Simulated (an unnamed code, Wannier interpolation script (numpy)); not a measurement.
# SrHg: Hall response at cheaper and tighter settings

Cheaper and tighter settings are run for SrHg. Which results move, and what do they cost?

Program: the unnamed code. Level of theory: PBE, plane waves, spinors with spin–orbit coupling; Wannier interpolation. Results are calculated unless marked as measured.

## (1) Starting point

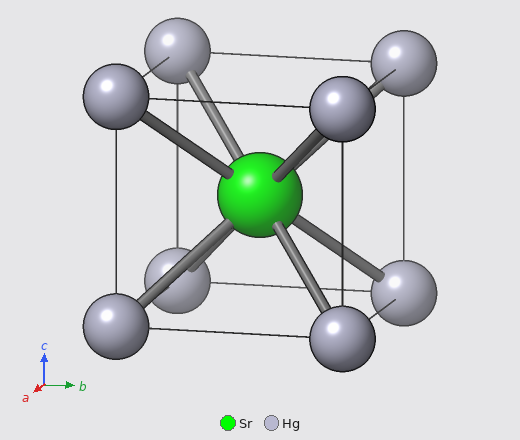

The starting structure, seen slightly off an axis (strontium green, mercury light grey). Some periodic images of atoms are drawn too.

The cell is taken from the Crystallography Open Database. 

## (2) SCF on spinors, the unnamed code

Without spin–orbit coupling the spin Hall conductivity of a non-magnetic crystal vanishes, so the run uses two-component states. It also sets the energy scale for the windows of the Wannier step. A path through the zone is solved too, as a test for the model.

The input, input.yaml:

```yaml
crystal:
  lattice:
    - [3.955, 0.0, 0.0]
    - [0.0, 3.955, 0.0]
    - [0.0, 0.0, 3.955]
  atoms:
    - { symbol: Sr, position: [0.5, 0.5, 0.5] }
    - { symbol: Hg, position: [0.0, 0.0, 0.0] }
kpoints:
  mp_grid: { grid: [4, 4, 4] }
  band_path:
    path:
      - [0.0, 0.0, 0.0]
      - [0.0, 0.5, 0.0]
      - [0.5, 0.5, 0.0]
      - [0.0, 0.0, 0.0]
      - [0.5, 0.5, 0.5]
      - [0.0, 0.5, 0.0]
    npoints: 15
scf:
  occupations: { method: fermi_dirac, width: 0.05 }
  n_extra_bands: 24
  max_iter: 120
hamiltonian:
  xc: pbe
magnetization:
  noncollinear: true
  spin_orbit: true
output:
  write_bands: true
  eigenvalues: true
checkpoint:
  write: ck
```

On the command line:

```bash
dft run input.yaml --threads 4 --pin off --max-ram 9216MiB --backend cpu --events-out ev --progress --plain --runs-dir out
```

Numbers of over 12 decimals in the logs are rounded to 6 here.

Log:

```text
scf.n_extra_bands = 24 over 30 filled bands (N_el = 30.0): the run solves 54 bands
Engine: dft, x86_64-unknown-linux-gnu
Pseudopotentials: kind: paw_fr
Pseudopotential: Sr, paw_fr, valence charge 10, recommended cutoff 420 eV (normal), Sr.paw#standard-fr
Pseudopotential: Hg, paw_fr, valence charge 20, recommended cutoff 420 eV (normal), Hg.paw#standard-fr
Functional definition: PBE
[...]
k-point 0: bands = [... 26 lower, 4.3015, 4.3015, 12.1608, 12.1608, 12.1608, 12.1608, 13.6822, 13.6822, ... 20 higher]
  k-point 1: bands = [... 26 lower, 4.5359, 4.5359, 10.3930, 10.3930, 12.1876, 12.1876, 13.1309, 13.1309, ... 20 higher]
  k-point 2: bands = [... 26 lower, 5.9366, 5.9366, 8.0215, 8.0215, 12.2166, 12.2166, 12.5410, 12.5410, ... 20 higher]
  k-point 9: bands = [... 26 lower, 8.1283, 8.1283, 9.1885, 9.1885, 9.8656, 9.8656, 9.8656, 9.8656, ... 20 higher]
[key lines of the parts left out:]
SCF converged after 8 iterations
Magnetization: |M| = 0.0000 μB,  M = (+0.0000, +0.0000, +0.0000) μB
Free energy (F): -17400.021254 eV
Fermi energy:    10.679974 eV
```

It took 5.1 s on 4 threads of Intel Xeon 6975P-C (Granite Rapids), shared host; peak memory 0.64 GiB.

Numbers from this step:

```yaml
fermi_energy: 10.68 eV
```

The run, held to time reversal, converged; its Fermi energy lies at 10.68 eV on this program's zero.

## (3) Overlaps and projections

The dense sums are done on a tight-binding model made from this coarse mesh. The frozen window covers the Fermi energy, where the model has to be best; the outer window reaches high to give the trial orbitals states to project on.

Trial orbitals: Sr 5s, Sr 5p, Sr 4d, Hg 6s, Hg 6p and Hg 5d (36 spinor functions). The windows are counted from the Fermi energy of the run before: outer to 25.2 eV above it, frozen to 2.0 eV.

input.yaml, the sections that differ from step 2:

```yaml
kpoints:
  mp_grid: { grid: [4, 4, 4] }
checkpoint:
  read: ck
output:
  wannier:
    kmesh: [3, 3, 3]
    projections:
      - { species: Sr, l: s, shell: 5 }
      - { species: Sr, l: p, shell: 5 }
      - { species: Sr, l: d, shell: 4 }
      - { species: Hg, l: s, shell: 6 }
      - { species: Hg, l: p, shell: 6 }
      - { species: Hg, l: d, shell: 5 }
    seedname: w
    disentanglement: { window: [2.18, 35.93], frozen_window: [2.18, 12.68] }
# crystal, scf, hamiltonian, magnetization: as in step 2
```

Log:

```text
Sr: the file doesn't list 4d, so it is added from the neutral free atom; the dataset's partial waves leave at most 4.5e-5 of an orbital's norm unspanned inside its sphere
Sr: the file doesn't list 5p, so it is added from the neutral free atom; the dataset's partial waves leave at most 1.3e-4 of an orbital's norm unspanned inside its sphere
[...]
k-point 0: bands = [... 26 lower, 4.3016, 4.3016, 12.1608, 12.1608, 12.1608, 12.1608, 13.6822, 13.6822, ... 20 higher]
  k-point 1: bands = [... 26 lower, 4.5360, 4.5360, 10.3930, 10.3930, 12.1875, 12.1875, 13.1309, 13.1309, ... 20 higher]
  k-point 2: bands = [... 26 lower, 5.9366, 5.9366, 8.0215, 8.0215, 12.2166, 12.2166, 12.5410, 12.5410, ... 20 higher]
  k-point 9: bands = [... 26 lower, 8.1284, 8.1284, 9.1885, 9.1885, 9.8656, 9.8656, 9.8656, 9.8656, ... 20 higher]
[key lines of the parts left out:]
SCF converged after 3 iterations
Magnetization: |M| = 0.0000 μB,  M = (+0.0000, +0.0000, +0.0000) μB
Free energy (F): -17400.021254 eV
Fermi energy:    10.679989 eV
```

Elapsed: 3.2 s, on 4 threads; peak memory 0.61 GiB; 9.8 s of CPU time.

The run wrote the overlaps, projections and energies for the next step.

## (4) Interpolation on dense meshes

The spin Berry curvature peaks sharply where spin–orbit coupling splits states near the Fermi energy, so the sum is repeated on finer meshes, and a temperature smooths the occupation step.

A script picks the subspace from the projections, lowers the spread by a short descent, and takes spin and orbital operators from the orthonormalised projections. Pairs of states closer than 0.02 eV are damped in the spin and orbital sums (the key broadening serves the optics alone). Meshes are rounded to multiples of the Wannier mesh, and the results are averaged over the point group, which imposes its zeros and equalities. The tops of the windows are set anew from the energies on the Wannier mesh. 

The input, berry.in:

```
seed = w
model = projections
fermi_energy = 10.67997
temperature = 100
threads = 4
electrons = 14
meshes = 24 24 24  54 54 54  78 78 78
reduce_mesh = true
outer_window = 2.18 35.06
frozen_window = 2.18 12.68
subspace_iterations = 15
spread_steps = 150
start = atomic
broadening = 0.1
bands_file = bands.tsv
path = 0 0 0  0 0.5 0  0.5 0.5 0  0 0 0  0.5 0.5 0.5  0 0.5 0
check_window = 1.5
```

On the command line:

```bash
python berry.py berry.in
```

Log:

```text
Wannier interpolation of Berry-phase quantities

 bands 84, functions 36, k-points 27 (3 3 3), neighbours 6
 states in the outer window: 64 to 66; frozen: 16 to 18
 subspace: Omega_I = 40.0713 A^2 after 15 iterations; least singular value of the projections 8.46e-02; spread descent 118 steps; share on the trial orbitals 0.9873
 total spread 49.8487 A^2
   n      centre (A)                     spread (A^2)
   1    1.9764    0.9429    1.9774     1.8525
   2    1.9785    3.0121    1.9776     1.8524
   3    1.9774    1.9775    0.9429     1.8526
   4    1.9776    1.9774    3.0121     1.8526
   5    0.9431    1.9779    1.9774     1.8526
   6    3.0119    1.9771    1.9776     1.8527
[...]
sums are averaged over 96 operations of the point group (48 with time reversal)
 Fermi level of the model for 14 electrons at 100 K: 10.4943 eV (-186 meV from the typed one)

 bands on the path within 1.5 eV of the Fermi level: miss against the run's own, r.m.s. 224.9 meV, largest 755 meV (396 levels)
 model ready after 5 s

 anomalous Hall conductivity at the Fermi level (S/cm)
   mesh            T = 0: yz          zx          xy    |  T: yz          zx          xy       seconds   points summed
   24   24   24          0.0         0.0         0.0  |         0.0         0.0         0.0       7.8     13824
   54   54   54          0.0         0.0         0.0  |         0.0         0.0         0.0       3.7      5940
   78   78   78          0.0         0.0         0.0  |         0.0         0.0         0.0       8.8     15120
 mesh 24 24 24: spin Hall z:xy x:yz y:zx     -24.1     -24.1     -24.1; orbital     913.9     913.9     913.9; Nernst   0.000   0.000   0.000
 mesh 54 54 54: spin Hall z:xy x:yz y:zx     -22.6     -22.6     -22.6; orbital     913.7     913.7     913.7; Nernst   0.000   0.000   0.000
 mesh 78 78 78: spin Hall z:xy x:yz y:zx     -21.7     -21.7     -21.7; orbital     912.3     912.3     912.3; Nernst   0.000   0.000   0.000
 largest part removed by the averaging on the shifted mesh 24 24 24 (noise of model and mesh): ahc 1, shc 11, ohc 4

 at the Fermi level, T = 100 K: states below 13.998, density of states 1.114 /eV a cell
[...]
plasma energies xx yy zz (eV):    5.910    5.910    5.910
[...]
spin Hall conductivity ((hbar/e) S/cm); rows current, columns field
   x         0.0        0.0        0.0
             0.0        0.0      -21.7
             0.0       21.7        0.0
   y         0.0        0.0       21.7
             0.0        0.0        0.0
           -21.7        0.0        0.0
   z         0.0      -21.7        0.0
            21.7        0.0        0.0
             0.0        0.0        0.0
 orbital (atom-centred) Hall conductivity ((hbar/e) S/cm); rows current, columns field
   x         0.0        0.0        0.0
             0.0        0.0      912.3
             0.0     -912.3        0.0
   y         0.0        0.0     -912.3
             0.0        0.0        0.0
           912.3        0.0        0.0
   z         0.0      912.3        0.0
          -912.3        0.0        0.0
             0.0        0.0        0.0
[...]
done after 26 s
```

Elapsed: 26 s, on 4 threads; peak memory 0.24 GiB.

The model misses the run's bands near the Fermi energy by more than 50 meV r.m.s. or 400 meV, so its sums are not taken as properties.

Read from the output:

| Quantity | Value |
| --- | --- |
| least singular value of the projections | 0.08459 |
| miss along the path near the Fermi energy, r.m.s. | 0.2249 eV |
| miss along the path near the Fermi energy, largest | 0.7552 eV |

## (5) The state with spin–orbit coupling, the unnamed code

The chain is run anew with the self-consistent mesh, the Wannier mesh and the top of the frozen window raised together, so their effects aren't told apart.

input.yaml, the sections that differ from step 3:

```yaml
kpoints:
  mp_grid: { grid: [5, 5, 5] }
  band_path:
    path:
      - [0.0, 0.0, 0.0]
      - [0.0, 0.5, 0.0]
      - [0.5, 0.5, 0.0]
      - [0.0, 0.0, 0.0]
      - [0.5, 0.5, 0.5]
      - [0.0, 0.5, 0.0]
    npoints: 15
output:
  write_bands: true
  eigenvalues: true
checkpoint:
  write: ck
# crystal, scf, hamiltonian, magnetization: as in step 3
```

On the command line:

```bash
dft run input.yaml --threads 4 --pin off --max-ram 9216MiB --backend cpu --events-out ev --progress --plain --runs-dir out
```

Log:

```text
[...]
Crystal: 2 atoms, lattice volume = 61.864 Å³
Basis set: ecut = 420 eV, 1213 PW (Γ)
Bands: 54, of which v1, the nominal top of the filled ones, is band 30 counted from 1 (29 counted from 0)
Symmetry: 48 space group operations + 48 with time reversal
[...]
k-points: 10 of 125
Projection manifold: j_resolved (fully-relativistic pseudo-atomic orbitals)
[...]
k-point 0: bands = [... 26 lower, 4.3008, 4.3008, 12.1677, 12.1677, 12.1677, 12.1677, 13.6842, 13.6842, ... 20 higher]
  k-point 1: bands = [... 26 lower, 4.2881, 4.2881, 11.0093, 11.0093, 12.1864, 12.1864, 13.3251, 13.3251, ... 20 higher]
  k-point 2: bands = [... 26 lower, 5.5227, 5.5227, 8.6083, 8.6083, 12.2192, 12.2192, 12.6378, 12.6378, ... 20 higher]
  k-point 9: bands = [... 26 lower, 7.1621, 7.1621, 9.6535, 9.6535, 10.1787, 10.1787, 11.0980, 11.0980, ... 20 higher]
[key lines of the parts left out:]
SCF converged after 8 iterations
Magnetization: |M| = 0.0000 μB,  M = (+0.0000, +0.0000, +0.0000) μB
Free energy (F): -17400.097109 eV
Fermi energy:    10.551579 eV
```

Wall time 4.6 s (4 threads); peak memory 0.65 GiB.

Read from the output:

```yaml
fermi_energy: 10.55 eV
```

The run, held to time reversal, converged; its Fermi energy lies at 10.55 eV on this program's zero.

Against the run before, the free energy moves by -38 meV an atom.

## (6) Overlaps and projections

The Wannier step is made anew for this run.

Trial orbitals: Sr 5s, Sr 5p, Sr 4d, Hg 6s, Hg 6p and Hg 5d (36 spinor functions). The windows are counted from the Fermi energy of the run before: outer to 25.2 eV above it, frozen to 3.0 eV.

input.yaml, the sections that differ from step 5:

```yaml
kpoints:
  mp_grid: { grid: [5, 5, 5] }
checkpoint:
  read: ck
output:
  wannier:
    kmesh: [4, 4, 4]
    projections:
      - { species: Sr, l: s, shell: 5 }
      - { species: Sr, l: p, shell: 5 }
      - { species: Sr, l: d, shell: 4 }
      - { species: Hg, l: s, shell: 6 }
      - { species: Hg, l: p, shell: 6 }
      - { species: Hg, l: d, shell: 5 }
    seedname: w
    disentanglement: { window: [2.18, 35.8], frozen_window: [2.18, 13.55] }
# crystal, scf, hamiltonian, magnetization: as in step 5
```

Log:

```text
[...]
Crystal: 2 atoms, lattice volume = 61.864 Å³
Basis set: ecut = 420 eV, 1213 PW (Γ)
Bands: 54, of which v1, the nominal top of the filled ones, is band 30 counted from 1 (29 counted from 0)
Symmetry: 48 space group operations + 48 with time reversal
[...]
k-points: 10 of 125
Projection manifold: j_resolved (fully-relativistic pseudo-atomic orbitals)
[...]
k-point 0: bands = [... 26 lower, 4.3009, 4.3009, 12.1677, 12.1677, 12.1677, 12.1677, 13.6842, 13.6842, ... 20 higher]
  k-point 1: bands = [... 26 lower, 4.2882, 4.2882, 11.0093, 11.0093, 12.1864, 12.1864, 13.3251, 13.3251, ... 20 higher]
  k-point 2: bands = [... 26 lower, 5.5228, 5.5228, 8.6083, 8.6083, 12.2192, 12.2192, 12.6378, 12.6378, ... 20 higher]
  k-point 9: bands = [... 26 lower, 7.1622, 7.1622, 9.6535, 9.6535, 10.1787, 10.1787, 11.0980, 11.0980, ... 20 higher]
[key lines of the parts left out:]
SCF converged after 3 iterations
Magnetization: |M| = 0.0000 μB,  M = (+0.0000, +0.0000, +0.0000) μB
Free energy (F): -17400.097109 eV
Fermi energy:    10.551586 eV
```

Wall time 9.7 s (4 threads); peak memory 0.88 GiB; 33 s of CPU time.

The run wrote the overlaps, projections and energies for the next step.

## (7) Berry-phase sums

The script again builds its own model from the overlaps and sums it.

The input, berry.in:

```
seed = w
model = projections
fermi_energy = 10.55158
temperature = 100
threads = 4
electrons = 14
meshes = 24 24 24  52 52 52  80 80 80
reduce_mesh = true
outer_window = 2.18 35.67
frozen_window = 2.18 13.55
subspace_iterations = 15
spread_steps = 150
start = atomic
broadening = 0.2
bands_file = bands.tsv
path = 0 0 0  0 0.5 0  0.5 0.5 0  0 0 0  0.5 0.5 0.5  0 0.5 0
check_window = 1.5
```

On the command line:

```bash
python berry.py berry.in
```

Log:

```text
Wannier interpolation of Berry-phase quantities

 bands 86, functions 36, k-points 64 (4 4 4), neighbours 6
 states in the outer window: 64 to 68; frozen: 16 to 20
 subspace: Omega_I = 43.0301 A^2 after 15 iterations; least singular value of the projections 8.36e-02; spread descent 41 steps; share on the trial orbitals 0.9900
 total spread 69.9123 A^2
   n      centre (A)                     spread (A^2)
   1    1.9775    1.9775    1.9775     2.5525
   2    1.9775    1.9774    1.9775     2.5525
   3    1.9775    1.9775    1.9775     3.3507
   4    1.9775    1.9775    1.9776     3.3507
   5    1.9776    1.9775    1.9775     3.3512
   6    1.9775    1.9775    1.9775     3.3512
[...]
sums are averaged over 96 operations of the point group (48 with time reversal)
 Fermi level of the model for 14 electrons at 100 K: 10.5551 eV (+4 meV from the typed one)

 bands on the path within 1.5 eV of the Fermi level: miss against the run's own, r.m.s. 18.0 meV, largest 61 meV (448 levels)
 model ready after 6 s

 anomalous Hall conductivity at the Fermi level (S/cm)
   mesh            T = 0: yz          zx          xy    |  T: yz          zx          xy       seconds   points summed
   24   24   24          0.0         0.0         0.0  |         0.0         0.0         0.0       7.6     13824
   52   52   52          0.0         0.0         0.0  |         0.0         0.0         0.0       3.0      5376
   80   80   80          0.0         0.0         0.0  |         0.0         0.0         0.0      10.1     18304
 mesh 24 24 24: spin Hall z:xy x:yz y:zx     -53.5     -53.5     -53.5; orbital    1081.4    1081.4    1081.4; Nernst   0.000   0.000   0.000
 mesh 52 52 52: spin Hall z:xy x:yz y:zx     -54.9     -54.9     -54.9; orbital    1081.0    1081.0    1081.0; Nernst   0.000   0.000   0.000
 mesh 80 80 80: spin Hall z:xy x:yz y:zx     -54.5     -54.5     -54.5; orbital    1081.6    1081.6    1081.6; Nernst   0.000   0.000   0.000
 largest part removed by the averaging on the shifted mesh 24 24 24 (noise of model and mesh): ahc 0, shc 1, ohc 2

 at the Fermi level, T = 100 K: states below 14.000, density of states 1.215 /eV a cell
[...]
plasma energies xx yy zz (eV):    4.560    4.560    4.560
[...]
spin Hall conductivity ((hbar/e) S/cm); rows current, columns field
   x         0.0        0.0        0.0
             0.0        0.0      -54.5
             0.0       54.5        0.0
   y         0.0        0.0       54.5
             0.0        0.0        0.0
           -54.5        0.0        0.0
   z         0.0      -54.5        0.0
            54.5        0.0        0.0
             0.0        0.0        0.0
 orbital (atom-centred) Hall conductivity ((hbar/e) S/cm); rows current, columns field
   x         0.0        0.0        0.0
             0.0        0.0     1081.6
             0.0    -1081.6        0.0
   y         0.0        0.0    -1081.6
             0.0        0.0        0.0
          1081.6        0.0        0.0
   z         0.0     1081.6        0.0
         -1081.6        0.0        0.0
             0.0        0.0        0.0
[...]
done after 26 s
```

It took 27 s on 4 threads; peak memory 0.31 GiB.

The model follows the run's bands within 1.5 eV of the Fermi energy to 18 meV r.m.s. and 61 meV at worst, inside the 50 and 400 meV that were set as limits.

On the meshes from coarse to fine the spin Hall component z:xy at 100 K reads -54, -55 and -54 (hbar/e) S/cm. The last step changes it by under 1 %, so at the Fermi energy the sum has settled for this model.

## (8) Self-consistent run, the unnamed code

The chain is run anew with the self-consistent mesh and the top of the frozen window raised together, so their effects aren't told apart.

input.yaml, the sections that differ from step 6:

```yaml
kpoints:
  mp_grid: { grid: [7, 7, 7] }
  band_path:
    path:
      - [0.0, 0.0, 0.0]
      - [0.0, 0.5, 0.0]
      - [0.5, 0.5, 0.0]
      - [0.0, 0.0, 0.0]
      - [0.5, 0.5, 0.5]
      - [0.0, 0.5, 0.0]
    npoints: 15
output:
  write_bands: true
  eigenvalues: true
checkpoint:
  write: ck
# crystal, scf, hamiltonian, magnetization: as in step 6
```

On the command line:

```bash
dft run input.yaml --threads 4 --pin off --max-ram 9216MiB --backend cpu --events-out ev --progress --plain --runs-dir out
```

Log:

```text
[...]
Crystal: 2 atoms, lattice volume = 61.864 Å³
Basis set: ecut = 420 eV, 1213 PW (Γ)
Bands: 54, of which v1, the nominal top of the filled ones, is band 30 counted from 1 (29 counted from 0)
Symmetry: 48 space group operations + 48 with time reversal
[...]
k-points: 20 of 343
Projection manifold: j_resolved (fully-relativistic pseudo-atomic orbitals)
[...]
k-point 0: bands = [... 26 lower, 4.3161, 4.3161, 12.1609, 12.1609, 12.1609, 12.1609, 13.6853, 13.6853, ... 20 higher]
  k-point 1: bands = [... 26 lower, 4.3089, 4.3089, 11.6036, 11.6036, 12.1705, 12.1705, 13.4749, 13.4749, ... 20 higher]
  k-point 2: bands = [... 26 lower, 4.7534, 4.7534, 9.9432, 9.9432, 12.1932, 12.1932, 12.9869, 12.9869, ... 20 higher]
  k-point 19: bands = [... 26 lower, 7.5060, 7.5060, 9.4891, 9.4891, 10.0310, 10.0310, 10.6039, 10.6039, ... 20 higher]
[key lines of the parts left out:]
SCF converged after 9 iterations
Magnetization: |M| = 0.0000 μB,  M = (+0.0000, +0.0000, +0.0000) μB
Free energy (F): -17400.066950 eV
Fermi energy:    10.482723 eV
```

Elapsed: 5.2 s, on 4 threads; peak memory 0.62 GiB.

Read from the output:

* Fermi energy: 10.48 eV

The run, held to time reversal, converged; its Fermi energy lies at 10.48 eV on this program's zero.

Against the run before, the free energy moves by 15 meV an atom.

(Part 1 of 2 ends here.)

[Logs and program files are shortened in this print: banners, set-up blocks, solver, clock and traceback lines can be left out without a mark of their own.]

[Logs are printed without paths, hosts, clocks, repeated set-up lines and the standing remarks that a program may print on its own settings, such as how far it seeks lower states.]

[Hosts, paths, dates, database ids (printed as entryN), source tags and the programs' standing remarks are cut or masked in the printed files.]

[Where a cell is said to come from a database of computed structures, the database is the Materials Project.]

[Lattice constants of own cells that a recipe calls measured were typed without a cited source.]
